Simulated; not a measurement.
# Changed inputs in constrained RPA: TaAgO3 (Pm-3m)

Wanted: the sensitivity and cost of U and J for TaAgO3 (Pm-3m).

Main program and level: unnamed code; constrained RPA on LDA, plane waves, PAW.

## 1. Set-up

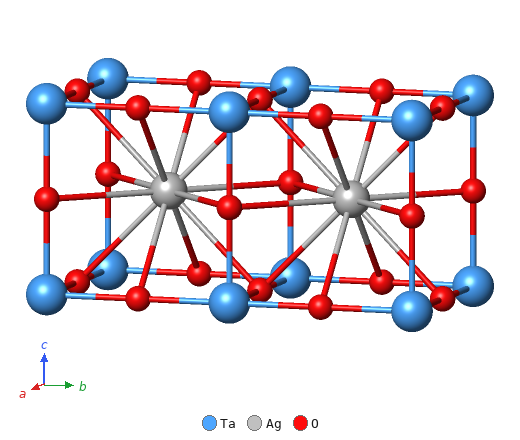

The cell as given, slightly off an axis (tantalum blue, silver light grey, oxygen red). 1×2×1 cells are drawn. Some periodic images of atoms are drawn too.

As a file:

```cif
data_structure
_symmetry_space_group_name_H-M 'P 1'
_symmetry_Int_Tables_number 1
_cell_length_a 3.9994
_cell_length_b 3.9994
_cell_length_c 3.9994
_cell_angle_alpha 90.000
_cell_angle_beta 90.000
_cell_angle_gamma 90.000
_cell_volume 63.97
loop_
_atom_site_label
_atom_site_type_symbol
_atom_site_fract_x
_atom_site_fract_y
_atom_site_fract_z
_atom_site_occupancy
Ta1 Ta 0.00000 0.00000 0.00000 1
Ag2 Ag 0.50000 0.50000 0.50000 1
O3 O 0.00000 0.00000 0.50000 1
O4 O 0.00000 0.50000 0.00000 1
O5 O 0.50000 0.00000 0.00000 1
```

The cell and positions are those that the Materials Project relaxed with its own functionals (PBE, PBE+U or r2SCAN), kept fixed. The program's search for lower electronic states was switched off, so nothing shows that the state found is the lowest. Spin-orbit coupling is left out unless a step names it. The default PAW set here is soft_2. Its files were made with PBE.

## 2. Base: Ag d + anion p, bands v14 to v1, 4×4×4 mesh, medium accuracy

Constrained RPA screens the interaction with every transition except those inside the target bands, which a later many-body model would treat itself.

input.yaml reads:

```yaml
crystal:
  lattice:
    - [0.0, -3.99937, 0.0]
    - [0.0, 0.0, 3.99937]
    - [-3.99937, 0.0, 0.0]
  atoms:
    - { symbol: Ta, position: [0.0, 0.0, 0.0] }
    - { symbol: Ag, position: [0.5, 0.5, 0.5] }
    - { symbol: O, position: [0.0, 0.0, 0.5] }
    - { symbol: O, position: [0.0, 0.5, 0.0] }
    - { symbol: O, position: [0.5, 0.0, 0.0] }
kpoints:
  mp_grid: { grid: [6, 6, 6] }
hamiltonian:
  xc: lda
scf:
  occupations: { method: gaussian, width: 0.08 }
  n_extra_bands: 24
  max_iter: 150
  lower_state_search: "off"
output:
  crpa:
    kmesh: [4, 4, 4]
    target_bands: [v14, v1]
    projections: [{ species: Ag, l: d, shell: 4 }, { species: O, l: p, shell: 2 }]
  local_orbitals:
    kmesh: [8, 8, 8]
    orbitals: [{ species: Ag, l: d, shell: 4 }, { species: O, l: p, shell: 2 }]
    window: { bands: [v14, v1] }
    seedname: lo
```

On the command line:

```console
> dft run input.yaml --threads 4 --pin off --max-ram 9216MiB --backend cpu --events-out ev --progress --plain --runs-dir out
```

Numbers of over 12 decimals in the logs are rounded to 6 here.

The program printed:

```text
scf.n_extra_bands = 24 over 25 filled bands (N_el = 50.0): the run solves 49 bands
Engine: dft, aarch64-unknown-linux-gnu
Pseudopotentials: kind: paw
Pseudopotential: Ta, paw, valence charge 13, recommended cutoff 420 eV (normal), Ta.paw
Pseudopotential: Ag, paw, valence charge 19, recommended cutoff 420 eV (normal), Ag.paw
Pseudopotential: O, paw, valence charge 6, recommended cutoff 420 eV (normal), O.paw
Functional definition: SPW92
  exchange = slater_x
  correlation = pw_c
Crystal: 5 atoms, lattice volume = 63.970 Å³
Basis set: ecut = 420 eV, 1237 PW (Γ)
Bands: 49, of which v1, the nominal top of the filled ones, is band 25 counted from 1 (24 counted from 0)
Symmetry: 48 space group operations
Space group: Pm-3m (ITA 221), of the structure as read, at distance tolerance 4.0e-5 Å
k-points: 20 of 216
Non-local potential: Ta, projectors of the file, l = 0: 3, l = 1: 2, l = 2: 2, l = 3: 1
Non-local potential: Ag, projectors of the file, l = 0: 3, l = 1: 2, l = 2: 2, l = 3: 1
Non-local potential: O, projectors of the file, l = 0: 2, l = 1: 2, l = 2: 1
PAW form: soft (Blöchl's): semilocal exchange-correlation on the pseudo side does not see the compensation charge
PAW frozen core: Ta, regenerated for the run's functional, and the local potential with it (the file was generated under x = pbe(κ = 0.804, μ = 0.219515), c = pbe(β = 0.066725))
PAW frozen core: Ag, regenerated for the run's functional, and the local potential with it (the file was generated under x = pbe(κ = 0.804, μ = 0.219515), c = pbe(β = 0.066725))
PAW frozen core: O, regenerated for the run's functional, and the local potential with it (the file was generated under x = pbe(κ = 0.804, μ = 0.219515), c = pbe(β = 0.066725))
PAW one-centre angular grid: Ta, 590 points (default); XC on 64 Gauss nodes
PAW one-centre angular grid: Ag, 590 points (default); XC on 64 Gauss nodes
PAW one-centre angular grid: O, 110 points (default); XC on 64 Gauss nodes
Initial density: superposition of atomic densities (neutral atoms: chi_scale 0, normalization atom), corrected by the library's trained network
Initial wavefunctions: pseudopotential atomic-orbital guess
Functional: x = slater, c = lda
SCF iter   1: F=—  HF=-18808.690737 eV  |F-HF|=—  |Δ(HF+E_count)|=         —  Δρ=2.03e-2  dr2=2.52e-1  ethr=1.77e-3  ⟨swp⟩=5.6  Hψ=4196  notcnv=0  defer=148
preconditioner: auto → Resta (q_TF=auto, 2.619 Å⁻¹)  ε∞=2.9  [insulator: Δε(μ)=1.288 eV  Ē_g=19.779 eV  σ=0.080 eV  W_gap=1.00  n_scr=18 (ndim 8)  ℏωp=27.1 eV  f_vac=0.006  D(μ)=0.00/eV (n_scr^D=0)  ε∞_Penn≈2.9]
SCF iter   2: F=—  HF=-18808.644248 eV  |F-HF|=—  |Δ(HF+E_count)|=   4.65e-2  Δρ=9.21e-3  dr2=5.75e-2  ethr=5.04e-4  ⟨swp⟩=1.9  Hψ=1213  notcnv=0  defer=319
[...]
Fermi energy:    10.880170 eV
--- Per-component energies (eV) ---
  E_band       = -494.350485
  E_kinetic    = 1408.327227
  E_local      = -4206.355067  (includes V_loc(G=0)·N_el)
  E_nonlocal   = 260.430100
  E_hartree    = 1700.603331
  E_xc         = -612.235357
  E_vxc        = -710.831969  (∫ρ·V_xc dr)
  E_paw        = -12364.087081  (= ΣΔE_a)
  E_vpaw       = -647.136884  (= ΣTr[D̂ρ^β])
  E_aug_tail   = 0.007785  (compensation charges beyond the density's cutoff)
  E_ewald      = -4996.596111
  E_core_change = 1.274475  (= ΣΔE_core)
  E_smearing   = -0.000000  (= −TS)
  E_closure    = 0.000000  (closes the sum)
  Σ components = -18808.630699   (vs F -18808.630699, Δ=0.00e0)
--- Band table (eV; the first three rows and the last of 20) ---
  k-point 0: bands = [... 21 lower, 8.7692, 9.0410, 9.0410, 9.0410, 11.6180, 12.2290, 12.2290, 12.2290, ... 20 higher]
  k-point 1: bands = [... 21 lower, 8.8351, 9.2802, 9.2871, 9.2871, 12.1896, 12.2852, 12.9162, 12.9162, ... 20 higher]
  k-point 2: bands = [... 21 lower, 8.6785, 9.7361, 9.7691, 9.7691, 12.1091, 13.6477, 14.1290, 14.1290, ... 20 higher]
  k-point 19: bands = [... 21 lower, 8.8538, 9.8099, 9.8099, 9.8099, 13.2870, 16.1153, 16.1153, 16.1153, ... 20 higher]
--- cRPA (band scheme, projected local orbitals): target bands 12..25 (1-based), 14 Wannier function(s), 4×4×4 mesh, 50 bands' worth read of 55 solved, ecut_chi 136.0 eV, v(q+G=0) probe_charge, pair densities all_electron ---
  bands read: the sum over 50 bands ends inside a degenerate multiplet in 1 slot, whose members it reads at an even weight; the widest, k=0: bands 49 to 51 (counted from 1) at 2/3 each
  χ-basis size per q: N_G = 208..251
  window electrons = 28.0000, filled by tetrahedron_uncorrected; constrained ε̄⁻¹(q = 0, 0) head = 0.138285; min gauge Gram eig = 0.5620
  Kanamori averages over each shell's own Wannier functions (sites counted from 0, functions from 1):
  Each shell's averages of U are screened by what lies outside the whole window alone: parameters of one model of all the shells.
    Site 1, 4D, 5 of 5 d orbitals (Wannier functions 1, 2, 3, 4, 5; wannier90's mr 1, 2, 3, 4, 5):
      screened: U = 6.2312 eV, U' = 5.1315 eV, J = 0.5506 eV
      screened, to within: U = 1.9e-2 eV, U' = 1.9e-2 eV, J = 7.9e-4 eV
      bare: V = 18.7743 eV, V' = 17.3426 eV, J = 0.7171 eV
    Site 2, 2P, 3 of 3 p orbitals (Wannier functions 6, 7, 8; wannier90's mr 1, 2, 3):
      screened: U = 3.9947 eV, U' = 2.9158 eV, J = 0.5716 eV
      screened, to within: U = 6.8e-3 eV, U' = 6.7e-3 eV, J = 8.2e-4 eV
      bare: V = 16.7591 eV, V' = 15.2611 eV, J = 0.7756 eV
    Site 3, 2P, 3 of 3 p orbitals (Wannier functions 9, 10, 11; wannier90's mr 1, 2, 3):
      screened: U = 3.9947 eV, U' = 2.9158 eV, J = 0.5716 eV
      screened, to within: U = 6.8e-3 eV, U' = 6.7e-3 eV, J = 8.2e-4 eV
      bare: V = 16.7591 eV, V' = 15.2611 eV, J = 0.7756 eV
    Site 4, 2P, 3 of 3 p orbitals (Wannier functions 12, 13, 14; wannier90's mr 1, 2, 3):
      screened: U = 3.9947 eV, U' = 2.9158 eV, J = 0.5716 eV
      screened, to within: U = 6.8e-3 eV, U' = 6.7e-3 eV, J = 8.2e-4 eV
      bare: V = 16.7591 eV, V' = 15.2611 eV, J = 0.7756 eV
  Hermiticity witness max|P − P†| over intra, direct and exchange elements: 1.60e-14 eV (screened), 3.55e-15 eV (bare)
  Reality witness max|Im| over intra, direct and exchange elements: 6.02e-9 eV (screened), 8.75e-13 eV (bare)
[key lines of the parts left out:]
SCF converged after 6 iterations
Free energy (F): -18808.630699 eV
```

The job ended after 3.2 min (4 threads of Arm Neoverse V1, shared host; peak memory 0.77 GiB; 12 min of CPU time).

Numbers from this step:

```yaml
u: 6.231 eV
u_prime_inter_orbital: 5.131 eV
j: 0.5506 eV
bare_v: 18.77 eV
bare_j: 0.7171 eV
stated_bound_on_u: 0.01806 eV
u_over_bare_v: 0.3319
electrons_in_the_window: 28
head_of_the_constrained_inverse_dielectric_matrix: 0.1383
least_eigenvalue_of_the_projection_s_overlap: 0.5620
target_functions: 14
bands_in_the_sums: 50
r_m_s_miss_of_the_model_bands: 5.38e-4 eV
width_of_the_target_bands: 5.875 eV
weight_of_the_projected_orbitals_in_the_window: 0.8868
```

On the Ag d shell, screening brings the on-site interaction from 18.8 eV down to U = 6.23 eV.

## 3. Changed: 2×2×2 mesh

input.yaml, the sections that differ from step 2:

```yaml
output:
  crpa:
    kmesh: [2, 2, 2]
    target_bands: [v14, v1]
    projections: [{ species: Ag, l: d, shell: 4 }, { species: O, l: p, shell: 2 }]
# crystal, kpoints, hamiltonian, scf: as in step 2
```

The program printed:

```text
[...]
Crystal: 5 atoms, lattice volume = 63.970 Å³
Basis set: ecut = 420 eV, 1237 PW (Γ)
Bands: 49, of which v1, the nominal top of the filled ones, is band 25 counted from 1 (24 counted from 0)
Symmetry: 48 space group operations
[...]
k-points: 20 of 216
[...]
SCF iter   1: F=—  HF=-18808.690737 eV  |F-HF|=—  |Δ(HF+E_count)|=         —  Δρ=2.03e-2  dr2=2.52e-1  ethr=1.77e-3  ⟨swp⟩=5.6  Hψ=4196  notcnv=0  defer=148
[...]
SCF iter   6: F=-18808.630699 eV  HF=-18808.630699 eV  |F-HF|=3.48e-9  |Δ(HF+E_count)|=   1.95e-7  Δρ=5.57e-6  dr2=2.07e-8  ethr=2.00e-10  ⟨swp⟩=8.7  Hψ=4653  notcnv=0
SCF 1 converged in 6 iterations: F = -18808.630699 eV  dr2 = 2.07e-8
[...]
NSCF: frozen V_eff on 4 k-points
[...]
cRPA screening: q 1/8
cRPA screening: q 2/8
cRPA screening: q 5/8 (q-point 4)
cRPA screening: q 8/8
SCF converged after 6 iterations
Free energy (F): -18808.630699 eV
[...]
χ-basis size per q: N_G = 208..251
[...]
screened: U = 5.6917 eV, U' = 4.5942 eV, J = 0.5496 eV
      screened, to within: U = 1.8e-2 eV, U' = 1.8e-2 eV, J = 8.1e-4 eV
      bare: V = 18.8544 eV, V' = 17.4222 eV, J = 0.7172 eV
    Site 2, 2P, 3 of 3 p orbitals (Wannier functions 6, 7, 8; wannier90's mr 1, 2, 3):
      screened: U = 3.9205 eV, U' = 2.7974 eV, J = 0.5916 eV
      screened, to within: U = 7.1e-3 eV, U' = 7.1e-3 eV, J = 8.7e-4 eV
      bare: V = 17.2219 eV, V' = 15.6805 eV, J = 0.7967 eV
    Site 3, 2P, 3 of 3 p orbitals (Wannier functions 9, 10, 11; wannier90's mr 1, 2, 3):
      screened: U = 3.9205 eV, U' = 2.7974 eV, J = 0.5916 eV
      screened, to within: U = 7.1e-3 eV, U' = 7.1e-3 eV, J = 8.7e-4 eV
      bare: V = 17.2219 eV, V' = 15.6805 eV, J = 0.7967 eV
    Site 4, 2P, 3 of 3 p orbitals (Wannier functions 12, 13, 14; wannier90's mr 1, 2, 3):
      screened: U = 3.9205 eV, U' = 2.7974 eV, J = 0.5916 eV
      screened, to within: U = 7.1e-3 eV, U' = 7.1e-3 eV, J = 8.7e-4 eV
      bare: V = 17.2219 eV, V' = 15.6805 eV, J = 0.7967 eV
[...]
[key lines of the parts left out:]
Fermi energy:    10.880170 eV
```

It took 20 s on 4 threads; peak memory 0.65 GiB; 66 s of CPU time.

This step gave:

```
U                                                 : 5.692 eV
U prime (inter-orbital)                           : 4.594 eV
J                                                 : 0.5496 eV
bare V                                            : 18.85 eV
bare J                                            : 0.7172 eV
stated bound on U                                 : 0.01701 eV
U over bare V                                     : 0.3019
electrons in the window                           : 28
head of the constrained inverse dielectric matrix : 0.08043
least eigenvalue of the projection's overlap      : 0.5620
target functions                                  : 14
bands in the sums                                 : 50
width of the target bands                         : 5.875 eV
weight of the projected orbitals in the window    : 0.8868
```

On the Ag d shell, screening brings the on-site interaction from 18.9 eV down to U = 5.69 eV.

## 4. Changed: accuracy high

Edit input.yaml of step 3 so:

```diff
@@ -22,4 +22,5 @@
   crpa:
-    kmesh: [2, 2, 2]
+    kmesh: [4, 4, 4]
     target_bands: [v14, v1]
     projections: [{ species: Ag, l: d, shell: 4 }, { species: O, l: p, shell: 2 }]
+    accuracy: high
```

The program printed:

```text
[...]
Crystal: 5 atoms, lattice volume = 63.970 Å³
Basis set: ecut = 420 eV, 1237 PW (Γ)
Bands: 49, of which v1, the nominal top of the filled ones, is band 25 counted from 1 (24 counted from 0)
Symmetry: 48 space group operations
[...]
k-points: 20 of 216
[...]
screened: U = 3.9956 eV, U' = 2.9165 eV, J = 0.5716 eV
      screened, to within: U = 3.2e-4 eV, U' = 3.2e-4 eV, J = 7.5e-5 eV
      bare: V = 16.7591 eV, V' = 15.2611 eV, J = 0.7756 eV
    Site 4, 2P, 3 of 3 p orbitals (Wannier functions 12, 13, 14; wannier90's mr 1, 2, 3):
      screened: U = 3.9956 eV, U' = 2.9165 eV, J = 0.5716 eV
      screened, to within: U = 3.2e-4 eV, U' = 3.2e-4 eV, J = 7.5e-5 eV
      bare: V = 16.7591 eV, V' = 15.2611 eV, J = 0.7756 eV
[...]
[key lines of the parts left out:]
SCF converged after 6 iterations
Free energy (F): -18808.630699 eV
Fermi energy:    10.880170 eV
```

Run time: 5.6 min. Hardware: 4 threads; peak memory 0.88 GiB; 21 min of CPU time.

Numbers from this step:

```
U                                                 : 6.232 eV
U prime (inter-orbital)                           : 5.132 eV
J                                                 : 0.5507 eV
bare V                                            : 18.77 eV
bare J                                            : 0.7171 eV
stated bound on U                                 : 6.00e-4 eV
U over bare V                                     : 0.3320
electrons in the window                           : 28
head of the constrained inverse dielectric matrix : 0.1383
least eigenvalue of the projection's overlap      : 0.5620
target functions                                  : 14
bands in the sums                                 : 50
width of the target bands                         : 5.875 eV
weight of the projected orbitals in the window    : 0.8868
```

On the Ag d shell, screening brings the on-site interaction from 18.8 eV down to U = 6.23 eV.

## 5. Changed: sums over states on smooth products

Edit input.yaml of step 4 so:

```diff
@@ -25,2 +25,5 @@
     projections: [{ species: Ag, l: d, shell: 4 }, { species: O, l: p, shell: 2 }]
-    accuracy: high
+    accuracy: sum_over_states
+    pair_densities: pseudo
+    n_empty_bands: 50
+    ecut_chi: 136
```

The program printed:

```text
[...]
Crystal: 5 atoms, lattice volume = 63.970 Å³
Basis set: ecut = 420 eV, 1237 PW (Γ)
Bands: 49, of which v1, the nominal top of the filled ones, is band 25 counted from 1 (24 counted from 0)
Symmetry: 48 space group operations
[...]
k-points: 20 of 216
[...]
screened: U = 4.2288 eV, U' = 2.9054 eV, J = 0.6939 eV
      bare: V = 16.7591 eV, V' = 15.2611 eV, J = 0.7756 eV
    Site 3, 2P, 3 of 3 p orbitals (Wannier functions 9, 10, 11; wannier90's mr 1, 2, 3):
      screened: U = 4.2288 eV, U' = 2.9054 eV, J = 0.6939 eV
      bare: V = 16.7591 eV, V' = 15.2611 eV, J = 0.7756 eV
    Site 4, 2P, 3 of 3 p orbitals (Wannier functions 12, 13, 14; wannier90's mr 1, 2, 3):
      screened: U = 4.2288 eV, U' = 2.9054 eV, J = 0.6939 eV
      bare: V = 16.7591 eV, V' = 15.2611 eV, J = 0.7756 eV
[...]
[key lines of the parts left out:]
SCF converged after 6 iterations
Free energy (F): -18808.630699 eV
Fermi energy:    10.880170 eV
```

Wall time 14 s (4 threads); peak memory 0.6 GiB.

This variant gives U = 6.51 eV against 6.23 eV. It is a finite sum over empty states with no bound on its error and stays out of the table below.

## 6. Changed: a keyword of another program

Edit input.yaml of step 5 so:

```diff
@@ -25,5 +25,2 @@
     projections: [{ species: Ag, l: d, shell: 4 }, { species: O, l: p, shell: 2 }]
-    accuracy: sum_over_states
-    pair_densities: pseudo
-    n_empty_bands: 50
-    ecut_chi: 136
+    NTARGET_STATES: 1
```

The program printed:

```text
Error: YAML parse error: error: line 26 column 5: unknown field `NTARGET_STATES`, expected one of accuracy, bounded_pairs, pair_densities, n_empty_bands, n_guard_bands, ecut_chi, kmesh, target_bands, projections
  --> <input>:26:5
   |
24 |     target_bands: [v14, v1]
25 |     projections: [{ species: Ag, l: d, shell: 4 }, { species: O, l: p…
26 |     NTARGET_STATES: 1
   |     ^ unknown field `NTARGET_STATES`, expected one of accuracy, bounded_pairs, pair_densities, n_empty_bands, n_guard_bands, ecut_chi, kmesh, target_bands, projections
```

The job ended after 0.03 s (4 threads; peak memory 0.023 GiB).

The input was rejected at the start.

The program's message: “Error: YAML parse error: error: line 26 column 5: unknown field `NTARGET_STATES`, expected one of accuracy, bounded_pairs, pair_densities, n_empty_bands, n_guard_bands, ecut_chi, kmesh, target_bands, …”

The fault put into this input: a keyword of another program.

## 7. Changed: volume -3 %

The cell differs from the one that the last finished run ended in (a 3.999 → 3.959 Å, b 3.999 → 3.959 Å, c 3.999 → 3.959 Å).

input.yaml, the sections that differ from step 6:

```yaml
crystal:
  lattice:
    - [0.0, -3.9589695611, 0.0]
    - [0.0, 0.0, 3.9589695611]
    - [-3.9589695611, 0.0, 0.0]
  atoms:
    - { symbol: Ta, position: [0.0, 0.0, 0.0] }
    - { symbol: Ag, position: [0.5, 0.5, 0.5] }
    - { symbol: O, position: [0.0, 0.0, 0.5] }
    - { symbol: O, position: [0.0, 0.5, 0.0] }
    - { symbol: O, position: [0.5, 0.0, 0.0] }
output:
  crpa:
    kmesh: [4, 4, 4]
    target_bands: [v14, v1]
    projections: [{ species: Ag, l: d, shell: 4 }, { species: O, l: p, shell: 2 }]
  local_orbitals:
    kmesh: [8, 8, 8]
    orbitals: [{ species: Ag, l: d, shell: 4 }, { species: O, l: p, shell: 2 }]
    window: { bands: [v14, v1] }
    seedname: lo
# kpoints, hamiltonian, scf: as in step 6
```

The program printed:

```text
[...]
Crystal: 5 atoms, lattice volume = 62.051 Å³
Basis set: ecut = 420 eV, 1213 PW (Γ)
Bands: 49, of which v1, the nominal top of the filled ones, is band 25 counted from 1 (24 counted from 0)
Symmetry: 48 space group operations
[...]
k-points: 20 of 216
[...]
screened: U = 4.0576 eV, U' = 2.9713 eV, J = 0.5759 eV
      screened, to within: U = 6.7e-3 eV, U' = 6.6e-3 eV, J = 7.9e-4 eV
      bare: V = 16.8254 eV, V' = 15.3205 eV, J = 0.7800 eV
    Site 4, 2P, 3 of 3 p orbitals (Wannier functions 12, 13, 14; wannier90's mr 1, 2, 3):
      screened: U = 4.0576 eV, U' = 2.9713 eV, J = 0.5759 eV
      screened, to within: U = 6.7e-3 eV, U' = 6.6e-3 eV, J = 7.9e-4 eV
      bare: V = 16.8254 eV, V' = 15.3205 eV, J = 0.7800 eV
[...]
[key lines of the parts left out:]
SCF converged after 6 iterations
Free energy (F): -18808.748126 eV
Fermi energy:    11.417780 eV
```

The job ended after 3.2 min (4 threads; peak memory 0.77 GiB; 12 min of CPU time).

Numbers from this step:

```
U                                                 : 6.206 eV
U prime (inter-orbital)                           : 5.107 eV
J                                                 : 0.5504 eV
bare V                                            : 18.77 eV
bare J                                            : 0.7169 eV
stated bound on U                                 : 0.01681 eV
U over bare V                                     : 0.3307
electrons in the window                           : 28
head of the constrained inverse dielectric matrix : 0.1399
least eigenvalue of the projection's overlap      : 0.5613
target functions                                  : 14
bands in the sums                                 : 50
r.m.s. miss of the model bands                    : 5.36e-4 eV
width of the target bands                         : 5.993 eV
weight of the projected orbitals in the window    : 0.8865
```

On the Ag d shell, screening brings the on-site interaction from 18.8 eV down to U = 6.21 eV.

(Continued in part 2 of 2.)

[Paths, hosts, dates, memory and timing lines, banners, echoed tables and standing remarks are left out of the program output.]

[Logs are printed without paths, hosts, clocks, repeated set-up lines and the standing remarks that a program may print on its own settings, such as how far it seeks lower states.]

[Runs of the session that timed out or met a known fault of the program may be left out.]

[Hosts, paths, dates, database ids (printed as entryN), source tags and the programs' standing remarks are cut or masked in the printed files.]
